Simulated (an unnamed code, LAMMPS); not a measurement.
# Charge trapping in a frame of K+ triflate in vinylene carbonate and dimethyl carbonate and a fluorinated ether (TTE) from 300 K (149 atoms)

Aim: add and remove one electron in a frame of K+ triflate in vinylene carbonate and dimethyl carbonate and a fluorinated ether (TTE) from 300 K (149 atoms), with atoms held and relaxed, and read trapping energy and localisation.

Program: the unnamed code. Level of theory: Kohn-Sham DFT, PBE+D3(BJ), PAW (set soft_2), plane waves. Results are calculated unless marked as measured.

## Step 1: Set-up

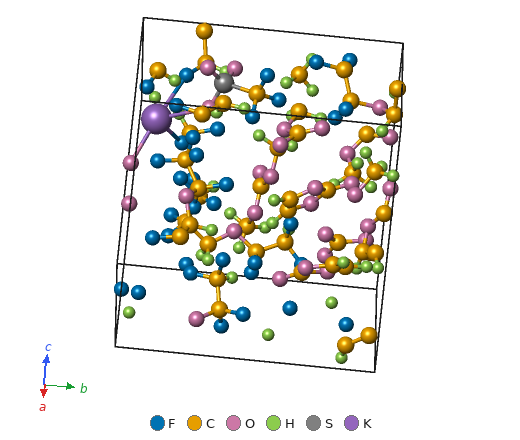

Start, viewed slightly off an axis; fluorine blue, carbon orange, oxygen pink, hydrogen green, sulfur grey, potassium purple. Bonds to atoms that aren't drawn are left out. Some periodic images of atoms are drawn too.

The cell holds 149 atoms: 35 F, 42 C, 28 O, 42 H, 1 S and 1 K. Its edges and angles: a = 12.605 Å, b = 12.605 Å, c = 12.605 Å, α = 90.0°, β = 90.0°, γ = 90.0°. 4 vinylene carbonate, 3 dimethyl carbonate, 4 a fluorinated ether (TTE), 1 K+, 1 triflate placed at random, at 1.44 g/cm³; overlaps pushed apart, then 10 ps at 550 K with Joung-Cheatham ions (J. Phys. Chem. B 112, 9020 (2008)); MMFF94 bonds, angles, torsions, charges and radii (Halgren, J. Comput. Chem. 17, 490 (1996)) in harmonic and 12-6 forms; charges of ions scaled by 0.8. Snapshot after 30 ps at 300 K and fixed volume.

What the set-up can't give: The network of contacts between molecules at the start is that of the classical potential that made the cell, and needn't be the one that DFT or experiment would give. Sampling is at Γ alone, for a cell whose shortest periodic width is 13 Å. The liquid is relaxed first, so the results are those of a frozen frame at zero temperature.

## Step 2: Single point at the start

A single point comes first, to see the forces before anything moves.

input.yaml

```yaml
crystal:
  lattice:
    - [12.60533, 0.0, 0.0]
    - [0.0, 12.60533, 0.0]
    - [0.0, 0.0, 12.60533]
  atoms:
    - { symbol: F, position: [0.67915, 0.21978, 0.76499] }
    - { symbol: C, position: [0.6491, 0.20204, 0.66242] }
    - { symbol: F, position: [0.66002, 0.09557, 0.65045] }
    - { symbol: C, position: [0.72042, 0.2612, 0.57651] }
    - { symbol: F, position: [0.73063, 0.3649, 0.60659] }
    - { symbol: F, position: [0.67117, 0.25134, 0.48263] }
    - { symbol: O, position: [0.8272, 0.21452, 0.57603] }
    - { symbol: C, position: [0.87502, 0.23882, 0.47712] }
    - { symbol: C, position: [0.99084, 0.20409, 0.46611] }
    - { symbol: F, position: [0.04355, 0.25291, 0.38418] }
    - { symbol: F, position: [0.98988, 0.09864, 0.44938] }
    - { symbol: C, position: [0.05003, 0.22443, 0.57006] }
    - { symbol: F, position: [0.04858, 0.32686, 0.59732] }
    - { symbol: F, position: [0.15063, 0.19458, 0.56209] }
    - { symbol: H, position: [0.56866, 0.22475, 0.65683] }
    - { symbol: H, position: [0.82584, 0.20357, 0.41505] }
    - { symbol: H, position: [0.87314, 0.32403, 0.46537] }
    - { symbol: H, position: [0.02032, 0.17476, 0.63431] }
    - { symbol: F, position: [0.78257, 0.38121, 0.31983] }
    - { symbol: C, position: [0.72915, 0.36931, 0.22267] }
    - { symbol: F, position: [0.68513, 0.26667, 0.22066] }
    - { symbol: C, position: [0.79298, 0.388, 0.12205] }
    - { symbol: F, position: [0.85646, 0.47851, 0.13322] }
    - { symbol: F, position: [0.73398, 0.4033, 0.03634] }
    - { symbol: O, position: [0.86686, 0.30226, 0.09887] }
    - { symbol: C, position: [0.90681, 0.31554, 0.99028] }
    - { symbol: C, position: [0.99796, 0.23743, 0.96986] }
    - { symbol: F, position: [0.95837, 0.13628, 0.98106] }
    - { symbol: F, position: [0.07385, 0.26169, 0.04918] }
    - { symbol: C, position: [0.0403, 0.25585, 0.85501] }
    - { symbol: F, position: [0.95947, 0.23332, 0.78919] }
    - { symbol: F, position: [0.12208, 0.18447, 0.82607] }
    [... 111 atom lines left out ...]
    - { symbol: O, position: [0.24318, 0.36267, 0.9125] }
    - { symbol: C, position: [0.42182, 0.45247, 0.88016] }
    - { symbol: F, position: [0.36522, 0.53989, 0.84502] }
    - { symbol: F, position: [0.46443, 0.48375, 0.97217] }
    - { symbol: F, position: [0.5035, 0.44289, 0.81355] }
    - { symbol: K, position: [0.26872, 0.08426, 0.68751] }
kpoints:
  mp_grid: { grid: [1, 1, 1] }
hamiltonian:
  xc: pbe
  dispersion: d3bj
scf:
  occupations: { method: gaussian, width: 0.025 }
output:
  forces: true
```

Run with:

```sh
> dft run input.yaml --threads 4 --pin off --max-ram 8192MiB --backend cpu --events-out ev --progress --plain --runs-dir out
```

Numbers of over 12 decimals in the logs are rounded to 6 here.

Log:

```text
Engine: dft, x86_64-unknown-linux-gnu
Pseudopotentials: kind: paw
Pseudopotential: F, paw, valence charge 7, recommended cutoff 420 eV (normal), F.paw
Pseudopotential: C, paw, valence charge 4, recommended cutoff 420 eV (normal), C.paw
Pseudopotential: O, paw, valence charge 6, recommended cutoff 420 eV (normal), O.paw
Pseudopotential: H, paw, valence charge 1, recommended cutoff 420 eV (normal), H.paw
Pseudopotential: S, paw, valence charge 6, recommended cutoff 420 eV (normal), S.paw
Pseudopotential: K, paw, valence charge 9, recommended cutoff 420 eV (normal), K.paw
Functional definition: PBE
  parameter kappa = 0.804
  parameter beta = 0.066725
  exchange = pbe_x(kappa = kappa, mu = beta*pi^2/3)
  correlation = pbe_c(beta = beta)
Crystal: 149 atoms, lattice volume = 2002.916 Å³
Basis set: ecut = 420 eV, 39127 PW (Γ), exchange–correlation on 180×180×180 points (8 copies of the dense FFT grid, shifted against one another)
Bands: 468, of which v1, the nominal top of the filled ones, is band 319 counted from 1 (318 counted from 0)
Symmetry: 1 space group operations
Space group: P1 (ITA 1), of the structure as read, at distance tolerance 1.3e-4 Å
k-points: 1
Non-local potential: F, projectors of the file, l = 0: 2, l = 1: 2, l = 2: 1
Non-local potential: C, projectors of the file, l = 0: 2, l = 1: 2, l = 2: 1
Non-local potential: O, projectors of the file, l = 0: 2, l = 1: 2, l = 2: 1
Non-local potential: H, projectors of the file, l = 0: 2, l = 1: 1
Non-local potential: S, projectors of the file, l = 0: 2, l = 1: 2, l = 2: 2
Non-local potential: K, projectors of the file, l = 0: 3, l = 1: 2, l = 2: 2
PAW form: soft (Blöchl's): semilocal exchange-correlation on the pseudo side does not see the compensation charge
PAW one-centre angular grid: F, 110 points (default); XC on 64 Gauss nodes
PAW one-centre angular grid: C, 110 points (default); XC on 64 Gauss nodes
PAW one-centre angular grid: O, 110 points (default); XC on 64 Gauss nodes
PAW one-centre angular grid: H, 110 points (default); XC on 64 Gauss nodes
PAW one-centre angular grid: S, 110 points (default); XC on 64 Gauss nodes
PAW one-centre angular grid: K, 110 points (default); XC on 64 Gauss nodes
Initial density: superposition of atomic densities (neutral atoms: chi_scale 0, normalization atom), corrected by the library's trained network
Initial wavefunctions: pseudopotential atomic-orbital guess
Functional: x = pbe(κ = 0.804, μ = 0.219515), c = pbe(β = 0.066725)
SCF iter   1: F=—  HF=-57791.517409 eV  |F-HF|=—  |Δ(HF+E_count)|=         —  Δρ=6.16e-3  dr2=7.62e-1  ethr=1.77e-3  ⟨swp⟩=5.0  Hψ=1900  notcnv=0  defer=119
preconditioner: auto → Resta (q_TF=auto, 2.255 Å⁻¹)  ε∞=2.5  [insulator: Δε(μ)=4.509 eV  Ē_g=16.897 eV  σ=0.025 eV  W_gap=1.00  n_scr=388 (ndim 8)  ℏωp=20.4 eV  f_vac=0.351  D(μ)=0.00/eV (n_scr^D=0)  ε∞_Penn≈2.5]
SCF iter   2: F=—  HF=-57791.367228 eV  |F-HF|=—  |Δ(HF+E_count)|=   1.50e-1  Δρ=3.46e-3  dr2=1.74e-1  ethr=1.19e-4  ⟨swp⟩=3.0  Hψ=814  notcnv=0  defer=143
SCF iter   3: F=—  HF=-57791.349320 eV  |F-HF|=—  |Δ(HF+E_count)|=   1.79e-2  Δρ=1.50e-3  dr2=5.56e-2  ethr=2.73e-5  ⟨swp⟩=3.0  Hψ=624  notcnv=0  defer=45
automatic band count: iteration 3 solves 370 bands in place of 468: the levels show a gap, and the empty bands left out lie too high to hold charge; the band table lists the bands solved (type scf.n_extra_bands for more)
SCF iter   4: F=—  HF=-57791.341203 eV  |F-HF|=—  |Δ(HF+E_count)|=   8.12e-3  Δρ=5.44e-4  dr2=7.12e-3  ethr=8.71e-6  ⟨swp⟩=2.0  Hψ=595  notcnv=0  defer=45
SCF iter   5: F=—  HF=-57791.339706 eV  |F-HF|=—  |Δ(HF+E_count)|=   1.50e-3  Δρ=2.56e-4  dr2=1.51e-3  ethr=1.12e-6  ⟨swp⟩=2.0  Hψ=693  notcnv=0  defer=45
SCF iter   6: F=—  HF=-57791.339336 eV  |F-HF|=—  |Δ(HF+E_count)|=   3.71e-4  Δρ=9.18e-5  dr2=1.69e-4  ethr=2.37e-7  ⟨swp⟩=2.0  Hψ=601  notcnv=0  defer=45
SCF iter   7: F=—  HF=-57791.339326 eV  |F-HF|=—  |Δ(HF+E_count)|=   9.24e-6  Δρ=5.78e-5  dr2=6.01e-5  ethr=2.65e-8  ⟨swp⟩=3.0  Hψ=621  notcnv=0  defer=45
SCF iter   8: F=—  HF=-57791.339612 eV  |F-HF|=—  |Δ(HF+E_count)|=   2.86e-4  Δρ=1.77e-5  dr2=5.88e-6  ethr=9.42e-9  ⟨swp⟩=3.0  Hψ=612  notcnv=0  defer=45
SCF iter   9: F=—  HF=-57791.339612 eV  |F-HF|=—  |Δ(HF+E_count)|=   5.51e-7  Δρ=6.88e-6  dr2=9.22e-7  ethr=9.21e-10  ⟨swp⟩=2.0  Hψ=605  notcnv=0  defer=45
SCF iter  10: F=—  HF=-57791.339612 eV  |F-HF|=—  |Δ(HF+E_count)|=   8.19e-8  Δρ=3.33e-6  dr2=2.07e-7  ethr=1.45e-10  ⟨swp⟩=2.0  Hψ=634  notcnv=0  defer=45
SCF iter  11: F=-57791.339612 eV  HF=-57791.339612 eV  |F-HF|=1.06e-8  |Δ(HF+E_count)|=   3.31e-8  Δρ=1.04e-6  dr2=2.28e-8  ethr=1.57e-11  ⟨swp⟩=4.0  Hψ=1258  notcnv=0
SCF 1 converged in 11 iterations: F = -57791.339612 eV  dr2 = 2.28e-8
  greatest PAW one-centre occupation: 0.987 electrons in one spin orbital (limit 2), on the K atom at site 148 (counted from 0), in its partial waves of l = 0
SCF converged after 11 iterations
Free energy (F): -57791.339612 eV
Harris-Foulkes:  -57791.339612 eV  (|F-HF|=1.06e-8)
Internal energy: -57791.339612 eV  (E = F + TS)
E sigma→0 (E₀):  -57791.339612 eV
Fermi energy:    1.936050 eV
--- Per-component energies (eV) ---
  E_band       = -6444.546014
  E_kinetic    = 16847.100329
  E_local      = -69156.004443  (includes V_loc(G=0)·N_el)
  E_nonlocal   = 5155.097312
  E_hartree    = 26870.721273
  E_xc         = -7428.471789
  E_vxc        = -9377.198629  (∫ρ·V_xc dr)
  E_paw        = -17017.007954  (= ΣΔE_a)
  E_vpaw       = -3655.065746  (= ΣTr[D̂ρ^β])
  E_aug_tail   = 0.083370  (compensation charges beyond the density's cutoff)
  E_ewald      = -13056.173543
  E_disp       = -6.684167  (pairwise vdW)
  E_smearing   = -0.000000  (= −TS)
  E_closure    = -0.000000  (closes the sum)
  Σ components = -57791.339612   (vs F -57791.339612, Δ=0.00e0)
--- Forces (eV/Å), atoms counted from 1 ---
  atom   1  F      0.42414090     0.72544287     0.02979863
  atom   2  C      1.78024890    -0.62280082     0.29073327
  atom   3  F     -0.21108695    -0.23936667    -0.63250990
  atom   4  C      1.68432102    -1.45655563     2.01465818
  atom   5  F     -0.38250964    -0.13495523    -0.62446160
  atom   6  F      0.23638889     0.33774244     0.09416677
  atom   7  O     -1.92808105     0.36762305     0.21295902
  atom   8  C     -0.01460139     0.92434358    -1.13336677
  atom   9  C     -0.81855903     0.61547056     0.97308152
  atom  10  F     -0.56471150    -0.20771751     0.14880913
  atom  11  F      0.51015911    -1.19530030    -0.42870700
  atom  12  C     -0.96661081    -0.97459921     0.59142651
  atom  13  F     -0.26164624     1.00377243     0.09954299
  atom  14  F      2.38954920    -0.23628993    -0.86787214
[...]
atom 148  F      0.78425699    -0.35317031    -0.97387528
  atom 149  K      0.34436261     0.20921953     0.26672570
  max |Σ_I F_I| component: 9.36e-5 eV/Å
```

It took 9.6 s on 4 threads of AMD EPYC 9R45, shared host; peak memory 3 GiB; 36 s of CPU time.

The column dr2 measures how far the density is from self-consistency, as an energy; F and HF (Harris–Foulkes) agree once it is small.

The r.m.s. force at the start is 1.1 eV/Å.

(Part 1 of 4 ends here.)

[Logs are printed without paths, hosts, clocks, repeated set-up lines and the standing remarks that a program may print on its own settings, such as how far it seeks lower states.]

[Hosts, paths, dates, database ids (printed as entryN), source tags and the programs' standing remarks are cut or masked in the printed files.]

[The MMFF94 radii named for the starting cell were scaled by 0.96; in molecules described by MMFF94, hydrogen bound to N, O or S took a small fixed 12-6 site in their place.]
